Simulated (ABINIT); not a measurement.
**GaN (P6_3mc): G0W0 in ABINIT against the wavefunction cutoff in GW**

Aim: move the wavefunction cutoff in GW of a G0W0 run on GaN (P6_3mc) over a wide range.

Method: PBE and many-body steps on it, plane waves, in ABINIT 10.8.3.

The database entry behind the starting cell differs from later determinations by our own check (about 0.3 % short, ideal inner coordinate), so it need not match the best structure at ambient conditions.

**1. The structure**

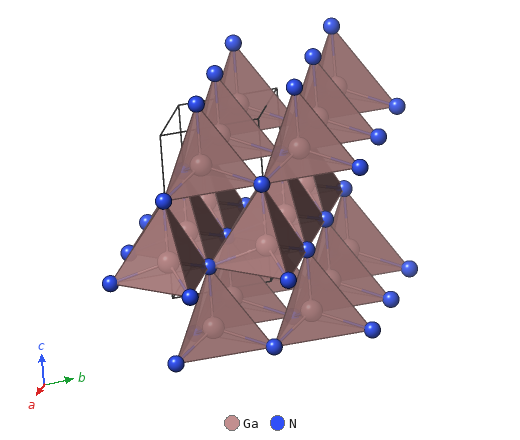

The starting structure, seen slightly off an axis (gallium pink, nitrogen blue). 3×2×1 cells are drawn. Some periodic images of atoms are drawn too.

The cell and positions come from the Crystallography Open Database and are kept as given unless a step says otherwise.

**2. Screening, 3×3×2 mesh, 52 bands, screening to 130.6 eV**

This step: ABINIT 10.8.3; RPA screening on PBE, plane waves, norm-conserving pseudopotentials.

The RPA dielectric matrix is built and inverted for each q.

The input, run.abi:

```
acell 3*1.0 Angstrom
rprim 
  3.179999999980 0.000000000005 0.000000000000
  -1.589999999994 2.753960784015 0.000000000000
  0.000000000000 0.000000000000 5.166000000000
ntypat 2
znucl 31 7
natom 4
typat 1 1 2 2
xred 
  0.333333333333 0.666666666667 0.000000000000
  0.666666666667 0.333333333333 0.500000000000
  0.333333333333 0.666666666667 0.375000000000
  0.666666666667 0.333333333333 0.875000000000
pp_dirpath "pseudos"
pseudos "Ga.upf, N.upf"
ecut 36
ngkpt 3 3 2
nshiftk 1
shiftk 0 0 0
kptopt 1
chksymbreak 0
istwfk *1
occopt 1
irdwfk 1
optdriver 3
nband 52
ecuteps 4.8
inclvkb 2
awtr 1
symchi 1
ecutwfn 10.8
indata_prefix "in"
outdata_prefix "out"
tmpdata_prefix "tmp"
```

Launch:

```sh
$ OMP_NUM_THREADS=1 mpirun -n 8 abinit run.abi > log
```

The log of the run:

```text
.Version 10.8.3 of ABINIT. v10.8.2 released Aug 2026.

 Symmetries : space group P6_3 m c (#186); Bravais hP (primitive hexag.)
[... echo of the input left out ...]
== DATASET  1 ==================================================================
-   mpi_nproc: 8, omp_nthreads: 1 (-1 if OMP is not activated)

--- !DatasetInfo
iteration_state: {dtset: 1, }
dimensions: {natom: 4, nkpt: 6, mband: 52, nsppol: 1, nspinor: 1, nspden: 1, mpw: 537, }
cutoff_energies: {ecut:  10.8, pawecutdg:  -1.0, }
electrons: {nelect:   3.60000000E+01, charge:   0.00000000E+00, occopt:   1.00000000E+00, tsmear:   1.00000000E-02, }

 SCREENING: Calculation of the susceptibility and dielectric matrices

 Based on a program developped by R.W. Godby, V. Olevano, G. Onida, and L. Reining.
 Incorporated in ABINIT by V. Olevano, G.-M. Rignanese, and M. Torrent.
.Using double precision arithmetic ; gwpc =  8

[... cell and pseudopotentials left out ...]
--------------------------------------------------------------------------------

 ==== K-mesh for the wavefunctions ====
 Number of points in the irreducible wedge :     6
[... list of points left out ...]
 Together with 12 symmetry operations and time-reversal symmetry
 yields    18 points in the full Brillouin Zone.

 ==== Q-mesh for the screening function ====
 Number of points in the irreducible wedge :     6
[... list of points left out ...]
 Together with 12 symmetry operations and time-reversal symmetry
 yields    18 points in the full Brillouin Zone.

 setmesh: FFT mesh size selected  =    15x   15x   24
          total number of points  =         5400

 vcoul_init : cutoff-mode = AUXILIARY_FUNCTION
 q-points for optical limit:   1
     1)      0.000010    0.000020    0.000030

- screening: taking advantage of time-reversal symmetry
- Maximum band index for partially occupied states nbvw = 18
- Remaining bands to be divided among processors   nbcw = 34
- Number of bands treated by each node ~4

 Number of electrons calculated from density =   33.1577; Expected =   36.0000
 average of density, n =  0.108605
 r_s =    1.3002
 omega_plasma =   31.7892 [eV]

 calculating chi0 at frequencies [eV] :
  1    0.000000E+00    0.000000E+00
  2    0.000000E+00    3.178923E+01

--------------------------------------------------------------------------------
  q-point number  1        q = ( 0.000000, 0.000000, 0.000000) [r.l.u.]
--------------------------------------------------------------------------------
[... chi0 elements left out ...]
 For q-point:  0.000010 0.000020 0.000030
  dielectric constant =  10.0532
  dielectric constant without local fields =  10.7498

  Average fulfillment of the sum rule on Im[epsilon] for q-point    1 :     34.94  [%]
[... wings left out ...]
  q-point number  2        q = ( 0.333333, 0.000000, 0.000000) [r.l.u.]
--------------------------------------------------------------------------------
[... chi0 elements left out ...]
  Average fulfillment of the sum rule on Im[epsilon] for q-point    2 :     44.01  [%]

 [... 4 further q-points ...]
```

Run time: 4.1 s. Hardware: 8 MPI ranks of Intel Xeon Platinum 8488C (Sapphire Rapids), shared host; peak memory 0.59 GiB; 30 s of CPU time.

This step gave:

```yaml
eps_infinity_with_local_fields_on_this_mesh_along_the_program_s_q_direction: 10.05
the_same_without_local_fields: 10.75
plasma_frequency: 31.79 eV
plane_waves_in_the_screening_matrix: 147
```

Local fields lower ε∞ by 6 %. On a Γ-centred mesh this coarse the value itself is usually too large, while a short band sum pulls it down.

**3. 10.8 Ha**

This step: G0W0 on PBE, plane waves, norm-conserving pseudopotentials.

run.abi, as its differences from that of step 2:

```diff
@@ -25,8 +25,15 @@
 irdwfk 1
-optdriver 3
+optdriver 4
 nband 52
+gwcalctyp 0
+ecutsigx 10.8
+symsigma 1
+nkptgw 1
+kptgw 
+  0.0000000000 0.0000000000 0.0000000000
+bdgw 
+  17 20
 ecuteps 4.8
-inclvkb 2
-awtr 1
-symchi 1
+irdscr 1
+ppmodel 1
 ecutwfn 10.8
```

The log of the run:

```text
.Version 10.8.3 of ABINIT. v10.8.2 released Aug 2026.

 Symmetries : space group P6_3 m c (#186); Bravais hP (primitive hexag.)
[... echo of the input left out ...]
== DATASET  1 ==================================================================
-   mpi_nproc: 8, omp_nthreads: 1 (-1 if OMP is not activated)

--- !DatasetInfo
iteration_state: {dtset: 1, }
dimensions: {natom: 4, nkpt: 6, mband: 52, nsppol: 1, nspinor: 1, nspden: 1, mpw: 537, }
cutoff_energies: {ecut:  10.8, pawecutdg:  -1.0, }
electrons: {nelect:   3.60000000E+01, charge:   0.00000000E+00, occopt:   1.00000000E+00, tsmear:   1.00000000E-02, }

 SIGMA: Calculation of the GW corrections

 Based on a program developped by R.W. Godby, V. Olevano, G. Onida, and L. Reining.
 Incorporated in ABINIT by V. Olevano, G.-M. Rignanese, and M. Torrent.
.Using double precision arithmetic ; gwpc =  8

[... cell and pseudopotentials left out ...]
--------------------------------------------------------------------------------

 ==== K-mesh for the wavefunctions ====
 Number of points in the irreducible wedge :     6
[... list of points left out ...]
 Together with 12 symmetry operations and time-reversal symmetry
 yields    18 points in the full Brillouin Zone.

 ==== Q-mesh for screening function ====
 Number of points in the irreducible wedge :     6
[... list of points left out ...]
 Together with 12 symmetry operations and time-reversal symmetry
 yields    18 points in the full Brillouin Zone.

 vcoul_init : cutoff-mode = AUXILIARY_FUNCTION
 q-points for optical limit:   1
     1)      0.000010    0.000020    0.000030
 setmesh: FFT mesh size selected  =    15x   15x   30
          total number of points  =         6750

 Number of electrons calculated from density =   33.1577; Expected =   36.0000
 average of density, n =  0.108605
 r_s =    1.3002
 omega_plasma =   31.7892 [eV]

 === KS Band Gaps ===
  >>>> For spin  1
   Minimum direct gap =   2.0056 [eV], located at k-point      :   0.0000  0.0000  0.0000
   Fundamental gap    =   2.0056 [eV], Top of valence bands at :   0.0000  0.0000  0.0000
                                       Bottom of conduction at :   0.0000  0.0000  0.0000
 SIGMA fundamental parameters:
 PLASMON POLE MODEL  1
 number of plane-waves for SigmaX                  537
 number of plane-waves for SigmaC and W            147
 number of plane-waves for wavefunctions           537
 number of bands                                    52
 number of independent spin polarizations            1
 number of spinorial components                      1
 number of k-points in IBZ                           6
 number of q-points in IBZ                           6
 number of symmetry operations                      12
 number of k-points in BZ                           18
 number of q-points in BZ                           18
 number of frequencies for dSigma/dE                 9
 frequency step for dSigma/dE [eV]                0.25
 number of omega for Sigma on real axis              0
 max omega for Sigma on real axis  [eV]           0.00
 zcut for avoiding poles [eV]                     0.10

 EPSILON^-1 parameters (SCR file):
 dimension of the eps^-1 matrix on file            147
 dimension of the eps^-1 matrix used               147
 number of plane-waves for wavefunctions           537
 number of bands                                    52
 number of q-points in IBZ                           6
 number of frequencies                               2
 number of real frequencies                          1
 number of imag frequencies                          1

 matrix elements of self-energy operator (all in [eV])

 Perturbative Calculation

--- !SelfEnergy_ee
iteration_state: {dtset: 1, }
kpoint     : [   0.000,    0.000,    0.000, ]
spin       : 1
KS_gap     :    2.006
QP_gap     :    2.177
Delta_QP_KS:    0.171
data: !SigmaeeData |
     Band     E0 <VxcDFT>   SigX SigC(E0)      Z dSigC/dE  Sig(E)    E-E0       E
       17   5.475 -17.509 -20.136   3.745   0.803  -0.245 -16.611   0.898   6.374
       18   5.475 -17.509 -20.136   3.745   0.803  -0.245 -16.611   0.898   6.374
       19   7.481 -14.141  -9.408  -3.427   0.819  -0.221 -13.071   1.069   8.550
       20   9.813 -13.591  -8.219  -3.894   0.829  -0.207 -12.366   1.225  11.038

== END DATASET(S) ==============================================================
================================================================================

 -outvars: echo values of variables after computation  --------
           etotal      0.0000000000E+00
            nband          52
             nkpt           6
          spgroup         186
 [... the other variables as echoed above ...]

 Calculation completed.
```

Run time: 2.4 s. Hardware: 8 MPI ranks; peak memory 0.08 GiB.

This step gave:

```yaml
g0w0_gap_on_the_points_computed: 2.176 eV
starting_gap_on_the_mesh: 2.006 eV
k_of_the_valence_top: 0, 0, 0
k_of_the_conduction_bottom: 0, 0, 0
z_at_the_valence_top: 0.803
z_at_the_conduction_bottom: 0.819
least_direct_g0w0_gap_on_the_computed_points: 2.176 eV
```

**4. Screening, 3×3×2 mesh, 52 bands, screening to 130.6 eV**

This step: RPA screening on PBE, plane waves, norm-conserving pseudopotentials.

run.abi, as its differences from that of step 3:

```diff
@@ -25,16 +25,9 @@
 irdwfk 1
-optdriver 4
+optdriver 3
 nband 52
-gwcalctyp 0
-ecutsigx 10.8
-symsigma 1
-nkptgw 1
-kptgw 
-  0.0000000000 0.0000000000 0.0000000000
-bdgw 
-  17 20
 ecuteps 4.8
-irdscr 1
-ppmodel 1
-ecutwfn 10.8
+inclvkb 2
+awtr 1
+symchi 1
+ecutwfn 18
 indata_prefix "in"
```

The log of the run:

```text
.Version 10.8.3 of ABINIT. v10.8.2 released Aug 2026.

 Symmetries : space group P6_3 m c (#186); Bravais hP (primitive hexag.)
[... echo of the input left out ...]
== DATASET  1 ==================================================================
-   mpi_nproc: 8, omp_nthreads: 1 (-1 if OMP is not activated)

--- !DatasetInfo
iteration_state: {dtset: 1, }
dimensions: {natom: 4, nkpt: 6, mband: 52, nsppol: 1, nspinor: 1, nspden: 1, mpw: 1128, }
cutoff_energies: {ecut:  18.0, pawecutdg:  -1.0, }
electrons: {nelect:   3.60000000E+01, charge:   0.00000000E+00, occopt:   1.00000000E+00, tsmear:   1.00000000E-02, }

 SCREENING: Calculation of the susceptibility and dielectric matrices

 Based on a program developped by R.W. Godby, V. Olevano, G. Onida, and L. Reining.
 Incorporated in ABINIT by V. Olevano, G.-M. Rignanese, and M. Torrent.
.Using double precision arithmetic ; gwpc =  8

[... cell and pseudopotentials left out ...]
--------------------------------------------------------------------------------

 ==== K-mesh for the wavefunctions ====
 Number of points in the irreducible wedge :     6
[... list of points left out ...]
 Together with 12 symmetry operations and time-reversal symmetry
 yields    18 points in the full Brillouin Zone.

 ==== Q-mesh for the screening function ====
 Number of points in the irreducible wedge :     6
[... list of points left out ...]
 Together with 12 symmetry operations and time-reversal symmetry
 yields    18 points in the full Brillouin Zone.

 setmesh: FFT mesh size selected  =    18x   18x   30
          total number of points  =         9720

 vcoul_init : cutoff-mode = AUXILIARY_FUNCTION
 q-points for optical limit:   1
     1)      0.000010    0.000020    0.000030

- screening: taking advantage of time-reversal symmetry
- Maximum band index for partially occupied states nbvw = 18
- Remaining bands to be divided among processors   nbcw = 34
- Number of bands treated by each node ~4

 Number of electrons calculated from density =   35.6897; Expected =   36.0000
 average of density, n =  0.116898
 r_s =    1.2687
 omega_plasma =   32.9807 [eV]

 calculating chi0 at frequencies [eV] :
  1    0.000000E+00    0.000000E+00
  2    0.000000E+00    3.298066E+01

--------------------------------------------------------------------------------
  q-point number  1        q = ( 0.000000, 0.000000, 0.000000) [r.l.u.]
--------------------------------------------------------------------------------
[... chi0 elements left out ...]
 For q-point:  0.000010 0.000020 0.000030
  dielectric constant =   9.5532
  dielectric constant without local fields =  10.2203

  Average fulfillment of the sum rule on Im[epsilon] for q-point    1 :     33.04  [%]
[... wings left out ...]
  q-point number  2        q = ( 0.333333, 0.000000, 0.000000) [r.l.u.]
--------------------------------------------------------------------------------
[... chi0 elements left out ...]
  Average fulfillment of the sum rule on Im[epsilon] for q-point    2 :     39.56  [%]

 [... 4 further q-points ...]
```

The job ended after 4.8 s (8 MPI ranks; peak memory 0.57 GiB).

Numbers from this step:

```yaml
eps_infinity_with_local_fields_on_this_mesh_along_the_program_s_q_direction: 9.553
the_same_without_local_fields: 10.22
plasma_frequency: 32.98 eV
plane_waves_in_the_screening_matrix: 147
```

**5. 18 Ha**

The self-energy is evaluated for the states that the input lists, and the levels follow from it, in one-shot runs by the linearised quasiparticle equation.

This step: G0W0 on PBE, plane waves, norm-conserving pseudopotentials.

run.abi, as its differences from that of step 4:

```diff
@@ -25,8 +25,15 @@
 irdwfk 1
-optdriver 3
+optdriver 4
 nband 52
+gwcalctyp 0
+ecutsigx 18
+symsigma 1
+nkptgw 1
+kptgw 
+  0.0000000000 0.0000000000 0.0000000000
+bdgw 
+  17 20
 ecuteps 4.8
-inclvkb 2
-awtr 1
-symchi 1
+irdscr 1
+ppmodel 1
 ecutwfn 18
```

The log of the run:

```text
.Version 10.8.3 of ABINIT. v10.8.2 released Aug 2026.

 Symmetries : space group P6_3 m c (#186); Bravais hP (primitive hexag.)
[... echo of the input left out ...]
== DATASET  1 ==================================================================
-   mpi_nproc: 8, omp_nthreads: 1 (-1 if OMP is not activated)

--- !DatasetInfo
iteration_state: {dtset: 1, }
dimensions: {natom: 4, nkpt: 6, mband: 52, nsppol: 1, nspinor: 1, nspden: 1, mpw: 1128, }
cutoff_energies: {ecut:  18.0, pawecutdg:  -1.0, }
electrons: {nelect:   3.60000000E+01, charge:   0.00000000E+00, occopt:   1.00000000E+00, tsmear:   1.00000000E-02, }

 SIGMA: Calculation of the GW corrections

 Based on a program developped by R.W. Godby, V. Olevano, G. Onida, and L. Reining.
 Incorporated in ABINIT by V. Olevano, G.-M. Rignanese, and M. Torrent.
.Using double precision arithmetic ; gwpc =  8

[... cell and pseudopotentials left out ...]
--------------------------------------------------------------------------------

 ==== K-mesh for the wavefunctions ====
 Number of points in the irreducible wedge :     6
[... list of points left out ...]
 Together with 12 symmetry operations and time-reversal symmetry
 yields    18 points in the full Brillouin Zone.

 ==== Q-mesh for screening function ====
 Number of points in the irreducible wedge :     6
[... list of points left out ...]
 Together with 12 symmetry operations and time-reversal symmetry
 yields    18 points in the full Brillouin Zone.

 vcoul_init : cutoff-mode = AUXILIARY_FUNCTION
 q-points for optical limit:   1
     1)      0.000010    0.000020    0.000030
 setmesh: FFT mesh size selected  =    20x   20x   40
          total number of points  =        16000

 Number of electrons calculated from density =   35.6897; Expected =   36.0000
[...]
number of k-points in IBZ                           6
 number of q-points in IBZ                           6
 number of symmetry operations                      12
 number of k-points in BZ                           18
 number of q-points in BZ                           18
 number of frequencies for dSigma/dE                 9
 frequency step for dSigma/dE [eV]                0.25
 number of omega for Sigma on real axis              0
 max omega for Sigma on real axis  [eV]           0.00
 zcut for avoiding poles [eV]                     0.10

 EPSILON^-1 parameters (SCR file):
 dimension of the eps^-1 matrix on file            147
 dimension of the eps^-1 matrix used               147
 number of plane-waves for wavefunctions          1099
 number of bands                                    52
 number of q-points in IBZ                           6
 number of frequencies                               2
 number of real frequencies                          1
 number of imag frequencies                          1

 matrix elements of self-energy operator (all in [eV])

 Perturbative Calculation

--- !SelfEnergy_ee
iteration_state: {dtset: 1, }
kpoint     : [   0.000,    0.000,    0.000, ]
spin       : 1
KS_gap     :    2.006
QP_gap     :    2.105
Delta_QP_KS:    0.100
data: !SigmaeeData |
     Band     E0 <VxcDFT>   SigX SigC(E0)      Z dSigC/dE  Sig(E)    E-E0       E
       17   5.475 -18.284 -21.119   3.821   0.798  -0.253 -17.497   0.787   6.262
       18   5.475 -18.284 -21.119   3.821   0.798  -0.253 -17.497   0.787   6.262
       19   7.481 -13.961  -9.452  -3.427   0.819  -0.221 -13.075   0.886   8.367
       20   9.813 -13.402  -8.268  -3.906   0.828  -0.207 -12.384   1.017  10.830

== END DATASET(S) ==============================================================
================================================================================

 -outvars: echo values of variables after computation  --------
           etotal      0.0000000000E+00
            nband          52
             nkpt           6
          spgroup         186
 [... the other variables as echoed above ...]

 Calculation completed.
```

Run time: 3.5 s. Hardware: 8 MPI ranks; peak memory 0.55 GiB.

This step gave:

```
G0W0 gap on the points computed              : 2.105 eV
starting gap on the mesh                     : 2.006 eV
k of the valence top                         : 0, 0, 0
k of the conduction bottom                   : 0, 0, 0
Z at the valence top                         : 0.798
Z at the conduction bottom                   : 0.819
least direct G0W0 gap on the computed points : 2.105 eV
```

The gap on the mesh goes from 2.01 eV to 2.11 eV, a correction of +0.10 eV.

**6. Screening, 3×3×2 mesh, 52 bands, screening to 130.6 eV**

This step: RPA screening on PBE, plane waves, norm-conserving pseudopotentials.

run.abi, as its differences from that of step 5:

```diff
@@ -25,16 +25,9 @@
 irdwfk 1
-optdriver 4
+optdriver 3
 nband 52
-gwcalctyp 0
-ecutsigx 18
-symsigma 1
-nkptgw 1
-kptgw 
-  0.0000000000 0.0000000000 0.0000000000
-bdgw 
-  17 20
 ecuteps 4.8
-irdscr 1
-ppmodel 1
-ecutwfn 18
+inclvkb 2
+awtr 1
+symchi 1
+ecutwfn 27
 indata_prefix "in"
```

The log of the run:

```text
.Version 10.8.3 of ABINIT. v10.8.2 released Aug 2026.

 Symmetries : space group P6_3 m c (#186); Bravais hP (primitive hexag.)
[... echo of the input left out ...]
== DATASET  1 ==================================================================
-   mpi_nproc: 8, omp_nthreads: 1 (-1 if OMP is not activated)

--- !DatasetInfo
iteration_state: {dtset: 1, }
dimensions: {natom: 4, nkpt: 6, mband: 52, nsppol: 1, nspinor: 1, nspden: 1, mpw: 2058, }
cutoff_energies: {ecut:  27.0, pawecutdg:  -1.0, }
[...]
--------------------------------------------------------------------------------
[... chi0 elements left out ...]
 For q-point:  0.000010 0.000020 0.000030
  dielectric constant =   9.3097
  dielectric constant without local fields =   9.9592

  Average fulfillment of the sum rule on Im[epsilon] for q-point    1 :     33.20  [%]
[... wings left out ...]
  q-point number  2        q = ( 0.333333, 0.000000, 0.000000) [r.l.u.]
--------------------------------------------------------------------------------
[... chi0 elements left out ...]
  Average fulfillment of the sum rule on Im[epsilon] for q-point    2 :     39.65  [%]

 [... 4 further q-points ...]
```

It took 5 s on 8 MPI ranks; peak memory 0.71 GiB.

Numbers from this step:

- ε∞ with local fields, on this mesh, along the program's q direction: 9.310
- the same without local fields: 9.959
- plasma frequency: 33.12 eV
- plane waves in the screening matrix: 147

(Continued in part 2 of 2.)

[Paths, hosts, dates, memory and timing lines, banners, echoed tables and standing remarks are left out of the program output.]

[Logs are printed without paths, hosts, clocks, repeated set-up lines and the standing remarks that a program may print on its own settings, such as how far it seeks lower states.]

[Runs of the session that timed out or met a known fault of the program may be left out.]

[Hosts, paths, dates, database ids (printed as entryN), source tags and the programs' standing remarks are cut or masked in the printed files.]

[G0W0 gaps are taken among the corrected bands and points alone; a level outside them can change the order at an edge.]

[Where the unnamed code stands beside ABINIT at settings called matched, ABINIT's density can come from a denser mesh and the files from another edition; pairs whose starting gaps differed by over 0.03 eV were left out, so agreement reads better than it is.]
